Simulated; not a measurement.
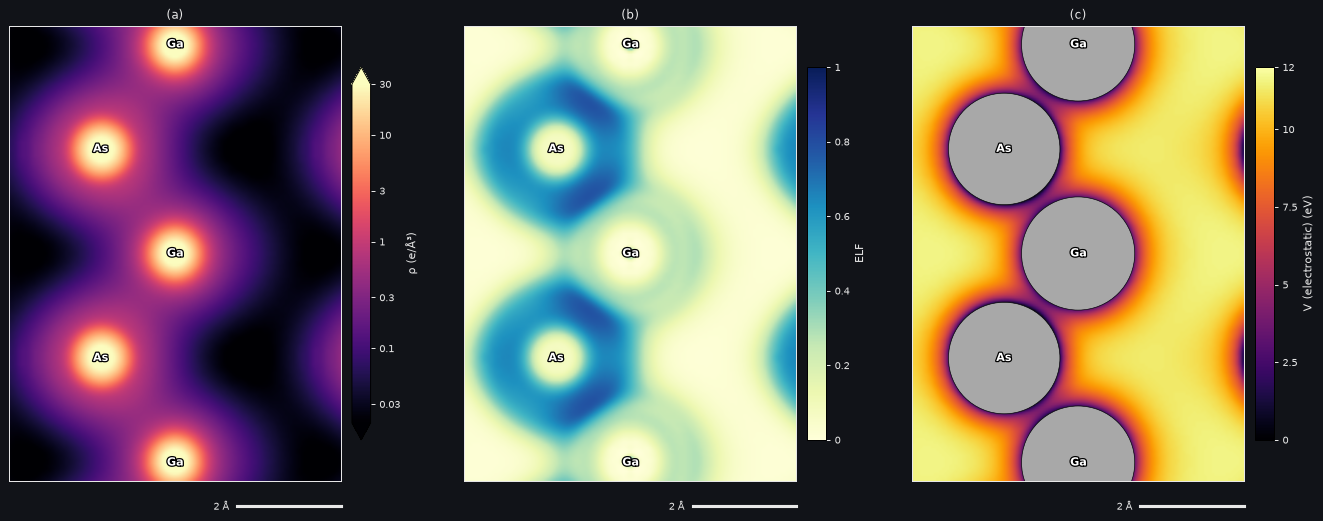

Figure 1: GaAs. (a) valence pseudo-density; (b) electron localisation function; (c) electrostatic potential (local pseudopotential plus Hartree) felt by an electron on the (101) plane of the conventional cell. Grey discs cover the atomic cores in the potential map.

Space group F-43m; computed pressure about −3 GPa in this cell; PAW files of the earlier set (soft_1).

The calculation used an electronic-structure code, DFT LDA, scalar-relativistic, plane waves, PAW.

The density is the valence pseudo-density of a PAW calculation; it isn't the true density close to the nuclei.

### What do the fields say about this system?

The plane passes through Ga and As nuclei.
Ga–As (2.47 Å): ρ is about 0.48 e/Å³ halfway; the ELF peaks at about 0.80 between the atoms (a covalent bond).
Between the atoms the lowest density in this plane is 0.02 e/Å³.
The features right at Ga lie inside the PAW spheres, where the map follows smoothed inner orbitals and isn't to be read closely.
Outside the cores the potential energy rises away from the atoms and is highest about 2.5 Å from the nearest atoms; its zero is arbitrary.

Time and hardware: the LDA single point behind this (2 atoms in its input) took 17 s of wall time on one thread of Arm Neoverse N1, with a peak memory of 0.35 GiB. Command: `dft run input.yaml --threads 1 --pin off --max-ram 2048MiB --backend cpu --events-out ev --progress --plain --runs-dir out`. The host was shared with other jobs. The program was a development build.
